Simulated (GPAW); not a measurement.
# Na K ELNES/XANES of NaYS2 (R-3m) from DFT, part 3 of 3

How does the Na K edge of NaYS2 (R-3m) move when the bonds are compressed or stretched?

GPAW 26.7.0; X-ray absorption from dipole matrix elements to empty bands, plane-wave PAW LDA.

So far. Step 4 (Spectrum with FCH, Na atom 4): The hole costs E(hole) − E(ground) = 1070.49 eV, and the lowest empty level of the hole cell on the spectrum's mesh lies at 5.97 eV, which puts the zero at 1076.45 eV. One term is added: -11.92 eV, since the hole is spin-paired here and a spin-polarised one costs that much less in the free atom (computed apart). The photon energy is then 1064.53 eV. The tabulated edge of the element is 1070.8 eV.

## 8. Spectrum with FCH, Na atom 4

Shorter bonds are expected to push antibonding states and scattering resonances up, and longer ones down; the cell is scaled to test that.

Changed against the first core-hole run: volume scale from 1 to 0.94.

Contents of xas.py:

```python
import numpy as np
from ase import Atoms
from ase.parallel import parprint, paropen
from gpaw import GPAW, PW, FermiDirac, Mixer, MixerDif, setup_paths
from gpaw.test import gen
setup_paths.insert(0, '.')
gen('Na', name='fch1s', xcname='LDA', corehole=(1, 0, 1), write_xml=True)
from gpaw.mpi import world
world.barrier()

atoms = Atoms('Y3S6Na3',
    cell=[[0, 6.7195826, 0],
     [5.81932924, 3.3597913, 0],
     [-1.93977641, -1.11993043, -6.48714574]],
    scaled_positions=[[0, 0.5, 0.5],
     [0.33333333, 0.83333333, 0.5],
     [0.66666667, 0.16666667, 0.5],
     [0, 0.2426, 0.7278],
     [0.33333333, 0.57593333, 0.7278],
     [0.66666667, 0.90926667, 0.7278],
     [0, 0.7574, 0.2722],
     [0.33333333, 0.09073333, 0.2722],
     [0.66666667, 0.42406667, 0.2722],
     [0, 0, 0],
     [0.33333333, 0.33333333, 0],
     [0.66666667, 0.66666667, 0]],
    pbc=True)
atoms.calc = calc = GPAW(legacy_gpaw=True, mode=PW(500), xc='LDA', setups={9: 'fch1s'},
    kpts={'size': (2, 2, 2), 'gamma': True}, occupations=FermiDirac(0.02),
    charge=0, mixer=Mixer(0.1, 5, 50), maxiter=150,
    convergence={'density': 0.0001}, txt='scf.txt')
energy = atoms.get_potential_energy() + calc.get_reference_energy()
ef = calc.get_fermi_level()
out = dict(energy=energy, fermi=ef, forces=atoms.get_forces().tolist())
parprint(f'all-electron energy {energy:.4f} eV, Fermi level {ef:.4f} eV')
ev = np.array([[calc.get_eigenvalues(k, s) for k in range(len(calc.get_ibz_k_points()))] for s in range(calc.get_number_of_spins())])
out['homo'], out['lumo'], out['counts'] = ev[ev < ef].max(), ev[ev > ef].min(), sorted(set((ev < ef).sum((0, 2)).tolist()))
out['filled'] = (ev[:, 0] < ef).sum(1).tolist()

from ase.units import Ha
from gpaw.xas import dipole_matrix_elements
nb = int(calc.get_number_of_electrons() / 2) + 168
top, nb = nb, nb + 8 + nb // 12
nscf = calc.fixed_density(kpts={'size': (3, 3, 3), 'gamma': True}, nbands=nb,
    convergence={'bands': top, 'eigenstates': 1e-5}, maxiter=60, txt='nscf.txt')
cell = atoms.cell.array
ops = [cell.T @ U.T @ np.linalg.inv(cell.T) for U in nscf.wfs.kd.symmetry.op_scc]
filled = [45]  # bands filled in the ground state, by spin
E = np.arange(-6, 34, 0.1)
fwhm = np.interp(E, [4, 25], [0.9, 3.5])
Y, X, zero, highest = 0, 0, 1e9, 1e9
for spin in range(nscf.get_number_of_spins()):
    wfs = nscf.wfs
    A = dipole_matrix_elements(wfs.setups[9])
    eps = np.zeros((wfs.kd.nibzkpts, nb))
    d = np.zeros((3, A.shape[1], wfs.kd.nibzkpts, nb), complex)
    for kpt in wfs.kpt_u:
        if kpt.s == spin and 9 in kpt.P_ani:
            eps[kpt.k] = kpt.eps_n * Ha
            d[:, :, kpt.k] = (kpt.weight * wfs.nspins / 2) ** 0.5 * np.inner(A, kpt.P_ani[9])
    world.sum(eps)
    world.sum(d)
    T = np.einsum('amkn,bmkn->abkn', d, d.conj()).real
    T = sum(np.einsum('ai,ijkn,bj->abkn', R, T, R) for R in ops) / len(ops)
    empty = np.ones_like(eps, bool) & (np.arange(nb) >= filled[spin])
    zero, highest = min(zero, eps[empty].min()), min(highest, eps[:, top - 1].min())
    lines = [(eps, T, empty)] if spin == 0 else lines + [(eps, T, empty)]
for eps, T, empty in lines:
    f = np.einsum('aakn->akn', T).reshape(3, -1)
    x = eps.ravel() - zero
    w = np.interp(x, E, fwhm) / 2.35482
    g = np.exp(-0.5 * ((E[:, None] - x) / w) ** 2) / (w * (2 * np.pi) ** 0.5)
    Y = Y + (f * empty.ravel()) @ g.T
    X = X + (f * ~empty.ravel()) @ g.T
out.update(E=E.round(2).tolist(), xas=Y.tolist(), xes=X.tolist(), zero=zero, valid=highest - zero, nk=len(eps), nb=nb)
for i in range(0, len(E), 10):
    parprint(f'{E[i]:7.2f}', *(f'{v:10.3e}' for v in Y[:, i]))
import json
with paropen('out.json', 'w') as f:
    json.dump(out, f)
```

On the command line:

```
$ OMP_NUM_THREADS=1 mpirun -n 2 gpaw python xas.py
```

Numbers of over 12 decimals in the logs are rounded to 6 here.

Log:

```text
Input parameters:
  convergence: {density: 0.0001}
  kpts: {gamma: True,
         size: (2, 2, 2)}
  maxiter: 150
  mixer: {backend: pulay,
          beta: 0.1,
          method: separate,
          nmaxold: 5,
          weight: 50}
  mode: {ecut: 500.0,
         name: pw}
  occupations: {fixmagmom: False,
                name: fermi-dirac,
                width: 0.02}
  setups: {9: fch1s}

Initialize ...

[...]
*d    :     0.000000
--------------------------------

Diagonalizing with gridspacing h=0.050

state   all-electron     PAW
-------------------------------
3s:      -0.412699    -0.412767
2p:      -2.078988    -2.079210
*d:                   -0.106617
*f:                   -0.023408
-------------------------------
all-electron energy -353108.7079 eV, Fermi level 5.0290 eV
[...]
32.00  5.817e-06  5.863e-06  5.484e-06
  33.00  5.560e-06  5.563e-06  5.458e-06
[key lines of the parts left out:]
Converged after 14 iterations.
Dipole moment: (0.000000, 0.000000, 0.000000) |e|*Ang
Free energy:    -85.127812
Fermi level: 5.02899
```

Wall time 5.1 min (2 MPI ranks of Arm Neoverse V2, shared host); peak memory 0.62 GiB; 10 min of CPU time.

| E (eV) | first run | this run |
| --- | --- | --- |
| -2.0 | 0.00 | 0.00 |
| -1.0 | 0.00 | 0.00 |
| 0.0 | 0.01 | 0.01 |
| 1.0 | 0.11 | 0.08 |
| 2.0 | 0.65 | 0.46 |
| 3.0 | 2.33 | 1.79 |
| 4.0 | 1.91 | 2.27 |
| 5.0 | 1.45 | 1.64 |
| 6.0 | 1.43 | 1.29 |
| 7.0 | 1.37 | 1.28 |
| 8.0 | 1.14 | 1.22 |
| 9.0 | 0.89 | 0.99 |
| 10.0 | 0.93 | 0.96 |
| 11.0 | 0.94 | 0.98 |
| 12.0 | 0.89 | 0.96 |
| 13.0 | 0.81 | 0.85 |
| 14.0 | 0.75 | 0.80 |
| 15.0 | 0.78 | 0.77 |
| 16.0 | 0.85 | 0.83 |
| 17.0 | 0.81 | 0.87 |
| 18.0 | 0.74 | 0.79 |
| 19.0 | 0.73 | 0.71 |
| 20.0 | 0.71 | 0.70 |
| 21.0 | 0.63 | 0.68 |
| 22.0 | 0.56 | 0.61 |
| 23.0 | 0.55 | 0.54 |
| 24.0 | 0.57 | 0.53 |
| 25.0 | 0.57 | 0.55 |
| 26.0 | 0.54 | 0.56 |
| 27.0 | 0.51 | 0.53 |
| 28.0 | 0.51 | 0.50 |
| 29.0 | 0.52 | 0.48 |
| 30.0 | 0.53 | 0.49 |
| 31.0 | 0.52 | 0.51 |
| 32.0 | 0.50 | 0.51 |

The scaled spectrum changes by 12 % r.m.s. A shift of +0.2 eV leaves 6 %. The highest intensity below 16 eV goes from 3.3 eV (2.61) to 3.6 eV (2.60).

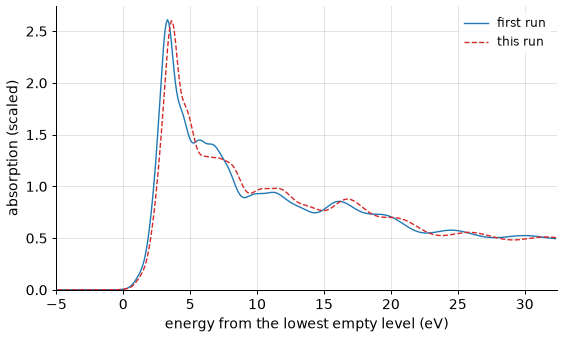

The effect of the change (volume scale from 1 to 0.94).

The photon energy of the zero moves by -0.22 eV.

## 9. Supercell without a hole, the energy reference

The cell changes for the next run, so it gets a reference energy of its own.

The cell differs from the one that the last finished run ended in (a 6.720 → 7.060 Å, b 6.720 → 7.060 Å, c 6.863 → 7.210 Å).

Contents of scf.py:

```python
import numpy as np
from ase import Atoms
from ase.parallel import parprint, paropen
from gpaw import GPAW, PW, FermiDirac, Mixer, MixerDif, setup_paths
from gpaw.test import gen
setup_paths.insert(0, '.')
gen('Na', name='nch1s', xcname='LDA', corehole=(1, 0, 0), write_xml=True)
from gpaw.mpi import world
world.barrier()

atoms = Atoms('Y3S6Na3',
    cell=[[0, 7.05952009, 0],
     [6.11372374, 3.52976005, 0],
     [-2.03790791, -1.17658668, -6.81532446]],
    scaled_positions=[[0, 0.5, 0.5],
     [0.33333333, 0.83333333, 0.5],
     [0.66666667, 0.16666667, 0.5],
     [0, 0.2426, 0.7278],
     [0.33333333, 0.57593333, 0.7278],
     [0.66666667, 0.90926667, 0.7278],
     [0, 0.7574, 0.2722],
     [0.33333333, 0.09073333, 0.2722],
     [0.66666667, 0.42406667, 0.2722],
     [0, 0, 0],
     [0.33333333, 0.33333333, 0],
     [0.66666667, 0.66666667, 0]],
    pbc=True)
atoms.calc = calc = GPAW(legacy_gpaw=True, mode=PW(500), xc='LDA', setups={9: 'nch1s'},
    kpts={'size': (2, 2, 2), 'gamma': True}, occupations=FermiDirac(0.02),
    charge=0, mixer=Mixer(0.1, 5, 50), maxiter=150,
    convergence={'density': 0.0001}, txt='scf.txt')
energy = atoms.get_potential_energy() + calc.get_reference_energy()
ef = calc.get_fermi_level()
out = dict(energy=energy, fermi=ef, forces=atoms.get_forces().tolist())
parprint(f'all-electron energy {energy:.4f} eV, Fermi level {ef:.4f} eV')
ev = np.array([[calc.get_eigenvalues(k, s) for k in range(len(calc.get_ibz_k_points()))] for s in range(calc.get_number_of_spins())])
out['homo'], out['lumo'], out['counts'] = ev[ev < ef].max(), ev[ev > ef].min(), sorted(set((ev < ef).sum((0, 2)).tolist()))
out['filled'] = (ev[:, 0] < ef).sum(1).tolist()
import json
with paropen('out.json', 'w') as f:
    json.dump(out, f)
```

On the command line:

```
$ OMP_NUM_THREADS=1 mpirun -n 2 gpaw python scf.py
```

Log:

```text
Input parameters:
  convergence: {density: 0.0001}
  kpts: {gamma: True,
         size: (2, 2, 2)}
  maxiter: 150
  mixer: {backend: pulay,
          beta: 0.1,
          method: separate,
          nmaxold: 5,
          weight: 50}
  mode: {ecut: 500.0,
         name: pw}
  occupations: {fixmagmom: False,
                name: fermi-dirac,
                width: 0.02}
  setups: {9: nch1s}

Initialize ...

[...]
3s(1) :    -0.103607     0.998378
*s    :     0.896393
2p(6) :    -1.059325     0.124958
3p(0) :    -0.028429     0.994890
*d    :     0.000000
--------------------------------

Diagonalizing with gridspacing h=0.050

state   all-electron     PAW
-------------------------------
3s:      -0.103607    -0.103618
2p:      -1.059325    -1.059594
*d:                    0.024976
*f:                    0.060628
-------------------------------
all-electron energy -354177.5567 eV, Fermi level 3.5293 eV
[key lines of the parts left out:]
Converged after 15 iterations.
Dipole moment: (-0.000000, -0.000000, -0.000000) |e|*Ang
Free energy:    -70.268124
Fermi level: 3.52930
```

The job ended after 42 s (2 MPI ranks; peak memory 0.35 GiB).

Reference energy: -354177.557 eV with the cores included.

## 10. Spectrum with FCH, Na atom 4

Shorter bonds are expected to push antibonding states and scattering resonances up, and longer ones down; the cell is scaled to test that.

Changed against the first core-hole run: volume scale from 1 to 1.09.

Edit xas.py of step 8 so:

```diff
@@ -11,5 +11,5 @@
 atoms = Atoms('Y3S6Na3',
-    cell=[[0, 6.7195826, 0],
-     [5.81932924, 3.3597913, 0],
-     [-1.93977641, -1.11993043, -6.48714574]],
+    cell=[[0, 7.05952009, 0],
+     [6.11372374, 3.52976005, 0],
+     [-2.03790791, -1.17658668, -6.81532446]],
     scaled_positions=[[0, 0.5, 0.5],
@@ -41,5 +41,5 @@
 from gpaw.xas import dipole_matrix_elements
-nb = int(calc.get_number_of_electrons() / 2) + 168
+nb = int(calc.get_number_of_electrons() / 2) + 192
 top, nb = nb, nb + 8 + nb // 12
-nscf = calc.fixed_density(kpts={'size': (3, 3, 3), 'gamma': True}, nbands=nb,
+nscf = calc.fixed_density(kpts={'size': (3, 3, 2), 'gamma': True}, nbands=nb,
     convergence={'bands': top, 'eigenstates': 1e-5}, maxiter=60, txt='nscf.txt')
```

On the command line:

```
$ OMP_NUM_THREADS=1 mpirun -n 2 gpaw python xas.py
```

Log:

```text
Input parameters:
  convergence: {density: 0.0001}
  kpts: {gamma: True,
         size: (2, 2, 2)}
  maxiter: 150
  mixer: {backend: pulay,
          beta: 0.1,
          method: separate,
          nmaxold: 5,
          weight: 50}
  mode: {ecut: 500.0,
         name: pw}
  occupations: {fixmagmom: False,
                name: fermi-dirac,
                width: 0.02}
  setups: {9: fch1s}

Initialize ...

[...]
*d    :     0.000000
--------------------------------

Diagonalizing with gridspacing h=0.050

state   all-electron     PAW
-------------------------------
3s:      -0.412699    -0.412767
2p:      -2.078988    -2.079210
*d:                   -0.106617
*f:                   -0.023408
-------------------------------
all-electron energy -353106.1405 eV, Fermi level 3.5751 eV
[...]
32.00  5.599e-06  5.500e-06  6.455e-06
  33.00  5.021e-06  5.071e-06  6.901e-06
[key lines of the parts left out:]
Converged after 15 iterations.
Dipole moment: (-0.000000, -0.000000, -0.000000) |e|*Ang
Free energy:    -82.560430
Fermi level: 3.57514
```

Elapsed: 5.2 min, on 2 MPI ranks; peak memory 0.66 GiB.

| E (eV) | first run | this run |
| --- | --- | --- |
| -2.0 | 0.00 | 0.00 |
| -1.0 | 0.00 | 0.00 |
| 0.0 | 0.01 | 0.01 |
| 1.0 | 0.11 | 0.17 |
| 2.0 | 0.65 | 1.11 |
| 3.0 | 2.33 | 2.47 |
| 4.0 | 1.91 | 1.68 |
| 5.0 | 1.45 | 1.68 |
| 6.0 | 1.43 | 1.52 |
| 7.0 | 1.37 | 1.29 |
| 8.0 | 1.14 | 0.89 |
| 9.0 | 0.89 | 0.87 |
| 10.0 | 0.93 | 0.86 |
| 11.0 | 0.94 | 0.90 |
| 12.0 | 0.89 | 0.83 |
| 13.0 | 0.81 | 0.73 |
| 14.0 | 0.75 | 0.72 |
| 15.0 | 0.78 | 0.82 |
| 16.0 | 0.85 | 0.83 |
| 17.0 | 0.81 | 0.79 |
| 18.0 | 0.74 | 0.76 |
| 19.0 | 0.73 | 0.72 |
| 20.0 | 0.71 | 0.64 |
| 21.0 | 0.63 | 0.59 |
| 22.0 | 0.56 | 0.60 |
| 23.0 | 0.55 | 0.62 |
| 24.0 | 0.57 | 0.58 |
| 25.0 | 0.57 | 0.54 |
| 26.0 | 0.54 | 0.52 |
| 27.0 | 0.51 | 0.53 |
| 28.0 | 0.51 | 0.54 |
| 29.0 | 0.52 | 0.53 |
| 30.0 | 0.53 | 0.53 |
| 31.0 | 0.52 | 0.52 |
| 32.0 | 0.50 | 0.51 |

This run also has another mesh (3×3×2 against 3×3×3), so the 17 % r.m.s. difference can't be laid on the changed setting alone. The highest intensity below 16 eV goes from 3.3 eV (2.61) to 2.9 eV (2.49).

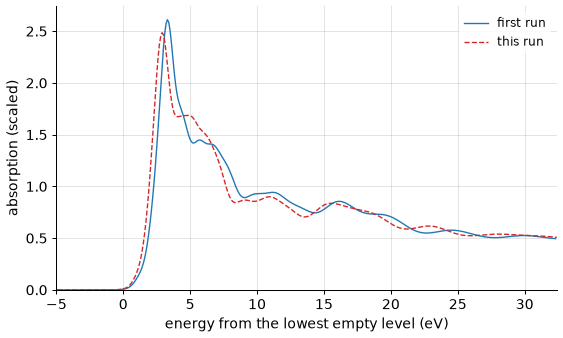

The effect of the change (volume scale from 1 to 1.09).

The photon energy of the zero moves by +0.31 eV.

## 11. The volumes side by side

| volume | nearest distance (Å) | shift of the zero (eV) | maximum 1 (eV above own zero) | maximum 2 (eV above own zero) |
| --- | --- | --- | --- | --- |
| 0.91 | 2.822 | -0.34 | 3.8 | 17.1 |
| 0.94 | 2.852 | -0.22 | 3.6 | 16.8 |
| 1 | 2.912 | +0.00 | 3.3 | 16.1 |
| 1.09 | 2.996 | +0.31 | 2.9 | 15.6 |

The curves, each shifted by its zero's change so that they share one photon-energy axis, counted from the zero at V × 1:

| E (eV) | V × 0.91 | V × 0.94 | V × 1 | V × 1.09 |
| --- | --- | --- | --- | --- |
| -2.0 | 0.00 | 0.00 | 0.00 | 0.00 |
| -1.0 | 0.00 | 0.00 | 0.00 | 0.00 |
| 0.0 | 0.01 | 0.01 | 0.01 | 0.00 |
| 1.0 | 0.13 | 0.12 | 0.11 | 0.08 |
| 2.0 | 0.67 | 0.66 | 0.65 | 0.65 |
| 3.0 | 2.07 | 2.17 | 2.33 | 2.36 |
| 4.0 | 2.06 | 2.01 | 1.91 | 1.77 |
| 5.0 | 1.57 | 1.52 | 1.45 | 1.69 |
| 6.0 | 1.22 | 1.29 | 1.43 | 1.57 |
| 7.0 | 1.21 | 1.27 | 1.37 | 1.38 |
| 8.0 | 1.20 | 1.19 | 1.14 | 1.00 |
| 9.0 | 0.99 | 0.95 | 0.89 | 0.86 |
| 10.0 | 0.99 | 0.97 | 0.93 | 0.86 |
| 11.0 | 1.00 | 0.98 | 0.94 | 0.90 |
| 12.0 | 0.97 | 0.94 | 0.89 | 0.86 |
| 13.0 | 0.85 | 0.84 | 0.81 | 0.76 |
| 14.0 | 0.81 | 0.79 | 0.75 | 0.71 |
| 15.0 | 0.78 | 0.77 | 0.78 | 0.79 |
| 16.0 | 0.84 | 0.85 | 0.85 | 0.84 |
| 17.0 | 0.88 | 0.86 | 0.81 | 0.80 |
| 18.0 | 0.79 | 0.76 | 0.74 | 0.77 |
| 19.0 | 0.71 | 0.71 | 0.73 | 0.74 |
| 20.0 | 0.69 | 0.70 | 0.71 | 0.67 |
| 21.0 | 0.67 | 0.67 | 0.63 | 0.60 |
| 22.0 | 0.61 | 0.59 | 0.56 | 0.59 |
| 23.0 | 0.54 | 0.53 | 0.55 | 0.62 |
| 24.0 | 0.51 | 0.53 | 0.57 | 0.60 |
| 25.0 | 0.53 | 0.55 | 0.57 | 0.55 |
| 26.0 | 0.55 | 0.55 | 0.54 | 0.52 |
| 27.0 | 0.54 | 0.53 | 0.51 | 0.53 |
| 28.0 | 0.50 | 0.50 | 0.51 | 0.54 |
| 29.0 | 0.47 | 0.48 | 0.52 | 0.54 |
| 30.0 | 0.47 | 0.50 | 0.53 | 0.53 |
| 31.0 | 0.49 | 0.51 | 0.52 | 0.52 |
| 32.0 | 0.50 | 0.51 | 0.50 | 0.52 |

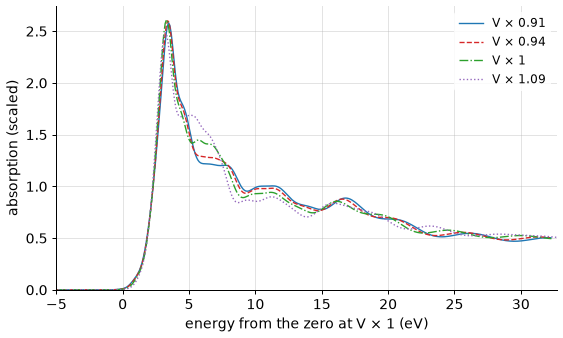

The edge at each volume, on one photon-energy scale.

## 12. Summary of results

| Item | Value |
| --- | --- |
| absorber and edge | Na K, atom 4 of the ground-state input (counted from 1) |
| surroundings | 6 S at 2.91 Å (octahedral, site symmetry -3m) |
| highest intensity below 16 eV | 3.3 eV above the zero, height 2.61 |
| photon energy of the zero, with the added terms | 1064.5 eV (raw 1076.5 eV; LDA puts this hole about 6 eV below PBE, itself good to a few eV) |

What this shows: From V × 0.91 to V × 1.09 the nearest distance grows by 0.175 Å and the zero moves by +0.64 eV. Above their own zero, the maxima move from 3.8 to 2.9 eV and from 17.1 to 15.6 eV. The one highest in energy moves most, in the direction that the rule ΔE·R² ≈ constant for scattering resonances gives. The meshes differ between volumes, which adds to the changes. The Na K edge of atom 4, with 6 S at 2.91 Å (octahedral, site symmetry -3m), has its highest intensity of the first 16 eV at 3.3 eV above the zero, near 1068 eV in photon energy (LDA puts this hole about 6 eV below PBE, itself good to a few eV), 2.6 times the mean level of the first 20 eV (Gaussian full width 0.9 eV up to 4 eV, rising linearly to 3.5 eV at 25 eV). At the Na K edge of atom 4 polarisation matters most near 2.7 eV, where the curves differ by 0.8 on this scale. The mesh is coarse (0.37 Å⁻¹ between points), so small maxima may be mesh ripples. Lifetime broadening is put in by hand, and intensities beyond about 20 eV depend on it and on the partial waves; weight that the partial waves miss at high energy is lost. The structure is a published determination, not relaxed.

[Banner, clock and machine lines of the logs are left out without a mark of their own.]

[Logs are printed without paths, hosts, clocks, repeated set-up lines and the standing remarks that a program may print on its own settings, such as how far it seeks lower states.]

[Hosts, paths, dates, database ids (printed as entryN), source tags and the programs' standing remarks are cut or masked in the printed files.]

[Lists of maxima count a maximum above −3 eV only where it reaches 4 % of the highest in the window and stands out from its surroundings by 2 % of it (1.5 % where it reaches 55 %); shoulders and weaker maxima are passed over, and of the rest the first, up to two pre-edge ones and the few strongest are named.]
